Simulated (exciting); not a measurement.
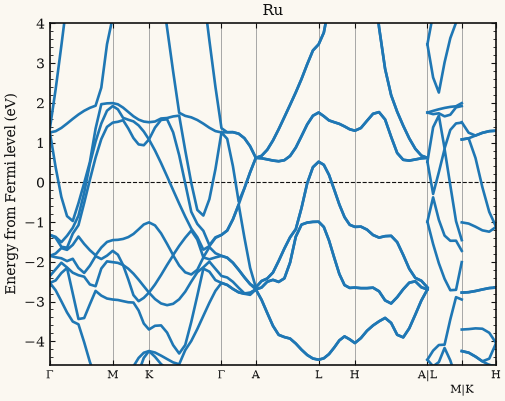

Band structure. Energies are counted from the Fermi level.

### Which Bravais lattice do the labels of the path belong to?

A hexagonal (primitive) lattice: the path Γ–M–K–Γ–A–L–H–A|L–M|K–H runs through the special points of its Brillouin zone.

Input of the run:

```xml
<input>
  <title>Ru</title>
  <structure speciespath="./" tshift="false">
    <crystal scale="1">
      <basevect>5.113220948012 0.000000000000 0.000000000000</basevect>
      <basevect>-2.556610474006 4.428179236217 0.000000000000</basevect>
      <basevect>0.000000000000 0.000000000000 8.091618293035</basevect>
    </crystal>
    <species speciesfile="Ru.xml" rmt="2.3">
      <atom coord="0.666666666700 0.333333333300 0.750000000000"/>
      <atom coord="0.333333333300 0.666666666700 0.250000000000"/>
    </species>
  </structure>
  <groundstate do="fromscratch" ngridk="11 11 6" rgkmax="9" gmaxvr="14" lmaxapw="10" lmaxmat="10" lmaxvr="8" xctype="GGA_PBE" stype="Fermi Dirac" swidth="0.00183747" nempty="18" ValenceRelativity="iora*" epsengy="1e-05" epspot="1e-05" maxscl="60" outputlevel="high"/>
  <properties>
    <bandstructure>
      <plot1d>
        <path steps="80">
          <point coord="0 0 0" label="G"/>
          <point coord="0.5 0 0" label="M"/>
          <point coord="0.3333333333 0.3333333333 0" label="K"/>
          <point coord="0 0 0" label="G"/>
          <point coord="0 0 0.5" label="A"/>
          <point coord="0.5 0 0.5" label="L"/>
          <point coord="0.3333333333 0.3333333333 0.5" label="H"/>
          <point coord="0 0 0.5" label="A" breakafter="true"/>
          <point coord="0.5 0 0.5" label="L"/>
          <point coord="0.5 0 0" label="M" breakafter="true"/>
          <point coord="0.3333333333 0.3333333333 0" label="K"/>
          <point coord="0.3333333333 0.3333333333 0.5" label="H"/>
        </path>
      </plot1d>
    </bandstructure>
    <dos nwdos="300" winddos="-0.6 0.5" inttype="tetra" ngrdos="100" nsmdos="1" lmirep="true"/>
  </properties>
</input>
```

System: hcp Ru, space group P6_3/mmc (No. 194), 2 atoms in the cell.

exciting sodium; PBE, all-electron LAPW+lo, shipped species files, valence relativity iora*, no spin polarisation, no spin-orbit coupling, 11×11×6 k mesh, Fermi-Dirac smearing of 0.05 eV.

### Metal, semiconductor or insulator?

A metal: bands cross the Fermi level along this path.

### Which levels at H lie nearest to the Fermi level?

At H the nearest levels lie 1.12 eV below and 1.30 eV above the Fermi level.

Bands are joined in order of energy, so crossings between the computed points show as kinks or gaps.

Time and hardware: the PBE band structure behind this (2 atoms in its input) took 91 s of wall time on one thread of Arm Neoverse V2. The command was `OMP_NUM_THREADS=1 exciting_smp`. The host was shared with other jobs, which can slow a run.
